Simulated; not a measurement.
# Migration path: V_O in TiO₂

An O vacancy in TiO₂ (Pbcn), in a supercell of 48 atoms with charge +2. A path for an O atom between two relaxed sites was found by the nudged elastic band method with three images, the highest of which climbs to the saddle (PBEsol). Points are images; the line only guides the eye.

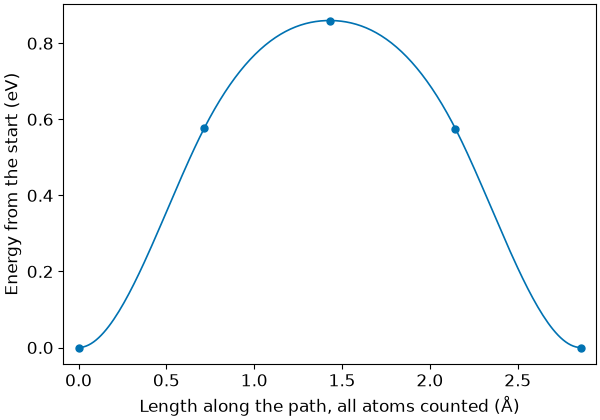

The barrier is 0.86 eV, the same both ways to within 0.01 eV. At the highest image the moving O atom is 1.79 Å from its nearest neighbour, a Ti atom, against 1.91 Å at the start. With an assumed attempt frequency of 10¹³ per second, that means about 22000 hops per second at 500 K. No image-charge correction is applied; it largely cancels along a path at fixed charge. The host's structure is taken as given; whether TiO₂ has it at room conditions isn't tested.

Unless a measurement is named, the values are calculated.

The run (nudged elastic band, PBEsol, Ti16O31, 47 atoms, charge +2, k-mesh 1×1×1, cutoff 420 eV) took 92 s on 8 threads of Arm Neoverse V2, shared host.
